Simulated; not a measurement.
# I_F (+1) in a 54-atom cell of LiF (Fm-3m), part 3 of 3

How does the lattice of LiF (Fm-3m) respond to I_F at charge +1, and which states lie at the filling edge? The model is a cell of 54 host atoms with 1 F taken out and 1 I put in.

Plane-wave PAW DFT, PBEsol and HSE06; relaxation and single points of a defect supercell at fixed charge in a uniform background.

So far. Step 4 (Single point): Under HSE06 at the zone centre alone, the highest filled state is spin down, spread over 4 of 54 atoms, and the lowest empty one, 1.64 eV above it, is spin down, spread over 3 of 54 atoms.

## 4. Single point (continued)

Level of this step: plane-wave PAW DFT, HSE06; single point of a supercell at fixed charge in a uniform background; PAW set soft_1.

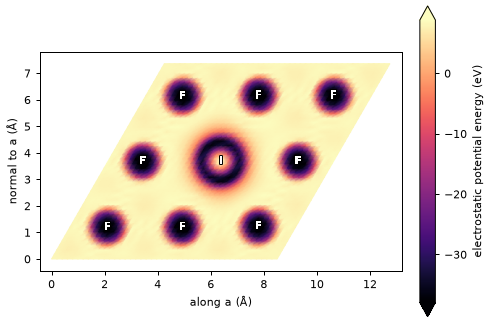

Electrostatic potential energy in the ac plane at fractional y = 0.500, through the centre, with atoms of F and I within 0.45 Å of it. With pseudopotentials it is smooth inside the atoms' cores, unlike the true potential.

## 5. Single point on the relaxed structure

The energy is taken again at one point at (¼, ¼, ¼), on the same structure.

The sampling is now one point at (¼, ¼, ¼).

Contents of qp1_M1.hybq/input.yaml:

```yaml
crystal:
  checkpoint: "../qp1_M1.hrelax.run"
  host: checkpoint
total_charge: 1
basis:
  ecutwfc: 420
  xc_grid: 2
hamiltonian:
  xc: hse06
  pseudopotentials: { kind: paw, paw: { folder: soft_1 } }
kpoints:
  mp_grid: { grid: [1, 1, 1], shift: [0.25, 0.25, 0.25] }
magnetization:
  spin_polarized: true
  initial_magnetization: 1
  spin_locking: { lock_magnetization: hard }
scf:
  occupations: { method: fermi_dirac, width: 0.01 }
  max_iter: 100
output:
  forces: true
  charged_corrections:
    epsilon: 2.09
    static_epsilon: 9.46
    defect_position: [0.5, 0.5, 0.5]
  eigenvalues: true
checkpoint:
  read: "../qp1_M1.hrelax.run"
  write: "../qp1_M1.hybq.run"
  compress: false
  write_wavefunctions: false
  write_every: 100000
```

The run is started by

```console
$ dft run input.yaml --threads 8 --pin off --max-ram 18841MiB --backend cpu --events-out ev --progress --plain --runs-dir out
```

Numbers of over 12 decimals in the logs are rounded to 6 here.

Output:

```text
[...]
Warning: kpoints.mp_grid.shift: disabling space-group detection — at a shift other than 0 and half a step a hybrid functional's run that is held to the crystal's symmetry can end above its lowest state, and by default nothing tells of it, so the full k-mesh [...]
[...]
Crystal: 54 atoms, lattice volume = 434.138 Å³
Basis set: ecut = 420 eV, 8441 PW (Γ), exchange–correlation on 120×120×120 points (8 copies of the dense FFT grid, shifted against one another)
Bands: 194, of which v1, the nominal top of the filled ones, is band 140 counted from 1 (139 counted from 0)
Symmetry: 1 space group operations
k-points: 1
[...]
Frozen-core exchange: fock
[...]
SCF iter   5: F=-34142.187932 eV  HF=-34142.187945 eV  |F-HF|=1.30e-5  |Δ(HF+E_count)|=   9.16e-5  Δρ=6.97e-5 (↑6.97e-5 ↓6.39e-5)  dr2=2.85e-5  dr2_m=9.57e-6  M=1.000 μB ∫|m|=1.158 μB  ethr=1.14e-7  ⟨swp⟩=4.0  Hψ=832  notcnv=0  defer=6
[...]
--- Forces (eV/Å), atoms counted from 1 ---
  atom   1  Li     0.00067355     0.00021648     0.00065948
  atom   2  F      0.00307139     0.00410196     0.00493434
  [... 9 atoms left out ...]
  atom  12  F     -0.00527342    -0.00474260    -0.00927842
  [... 11 atoms left out ...]
  atom  24  F     -0.00405984    -0.00852704    -0.00769943
  [... 3 atoms left out ...]
  atom  28  I     -0.00039385     0.00044582    -0.00057546
  atom  29  Li    -0.00876643    -0.00673391    -0.00583107
  [... 3 atoms left out ...]
  atom  33  Li     0.00134817     0.01712413    -0.00250017
  [... 1 atom left out ...]
  atom  35  Li    -0.01973792    -0.00476300     0.00525201
  [... 8 atoms left out ...]
  atom  44  F      0.00209855     0.00605690     0.00758759
  atom  45  Li     0.01975594    -0.00033896    -0.00425670
  [... 1 atom left out ...]
  atom  47  Li    -0.00441632    -0.01749871     0.00809907
  [... 3 atoms left out ...]
  atom  51  Li     0.01379885     0.01522636     0.00631265
  [... 3 atoms left out ...]
  max |Σ_I F_I| component: 2.13e-5 eV/Å
[...]
E_corr1          = +1.314032  (monopole, q²α_M/2εL)
[...]
--- Band table (eV) ---
[...]
[key lines of the parts left out:]
Magnetization: 1.0000 μB (140.0000 up, 139.0000 down)
Free energy (F): -34142.190404 eV
Fermi energy:    3.735386 (↑ 7.468108, ↓ 3.735386) eV
```

The job ended after 1.9 min (8 threads of Arm Neoverse V1, shared host; peak memory 2.1 GiB).

Under HSE06 at one point at (¼, ¼, ¼) the largest force component on this structure is 0.02 eV/Å. Filled and empty levels lie 1.64 eV apart.

The largest moments in the atoms' spheres: I28 0.35, F12 0.05, F44 0.05, F24 0.05, F32 0.05, F30 0.03 μB.

From the caveats of place-levels on the HSE06 run of this state at one point at (¼, ¼, ¼), each cut to its opening words:

- charge +1 (1 μB): how wide its charge is, is not read beside other atoms or cores, and a band state would take no correction
- charge +1 (1 μB): its alignment with the host at atomic sites is doubtful: the cell is too small to show whether the defect's potential has decayed: take a larger one
- charge +1 (1 μB): flagged: stability check not made

## 6. Outcome

```
charge                                                                 : +1
total moment                                                           : 1.00 μB, locked in the input
energy gained in the first finished relaxation of this state as set up : 6.16 eV, from the randomly displaced start
largest displacement from the ideal sites (HSE06)                      : 0.43 Å, counted against the far atoms
neighbours of I28 (HSE06)                                              : Li 2.39, Li 2.39, Li 2.39, Li 2.40, Li 2.40, Li 2.40 Å
correction by place-levels, image charge and alignment (HSE06)         : 1.17 eV
move of I28 off its site                                               : 0.01 Å
highest filled state at the first k-point                              : spin down, spread over 4 of 54 atoms
lowest empty state at the first k-point                                : 1.64 eV above it, spin down, spread over 3 of 54 atoms
largest moment in an atom's sphere                                     : 0.35 μB on I28, 0.0 Å from the centre
largest contact hyperfine coupling                                     : 157 MHz (19F, F12)
largest moment in an atom's sphere                                     : 0.35 μB on I28, 0.0 Å from the centre
```

In words: At charge +1 the cell relaxes by 6.16 eV from its start (a figure that depends in part on that start) in its first finished relaxation; after the last one (HSE06) atoms stand up to 0.43 Å from the ideal sites; at the first k-point the highest filled state is spread over 4 of 54 atoms and the lowest empty one lies 1.64 eV above it. place-levels (HSE06) holds charge +1 at 1 μB, and puts (+1/0) at 3.44 eV above the valence top, with a gap of 11.55 eV. The energy fell by 6.164 eV from the randomly displaced start; against the sites as typed, Li29 ends farthest off, by 0.43 Å, once the mean shift is taken out. Under HSE06, from the first step to the last the energy fell by 0.006 eV, and the largest move was 0.013 Å (Li35 and 1 other atom alike). Fixed occupations did not converge here, and a width of 0.01 eV did. What this leaves open: one k-point off the zone centre stands for the whole zone; the images are only 8.5 Å apart; spin–orbit coupling, which can matter with heavy atoms, is left out.

[Logs are printed without paths, hosts, clocks, repeated set-up lines and the standing remarks that a program may print on its own settings, such as how far it seeks lower states.]

[Hosts, paths, dates, database ids (printed as entryN), source tags and the programs' standing remarks are cut or masked in the printed files.]

[A defect's name tells the site on which it was built; relaxed atoms can leave that site.]

[For some hosts the program warned that the k-mesh of the response run may be too coarse for force constants and the static dielectric constant; such warnings are not shown here.]
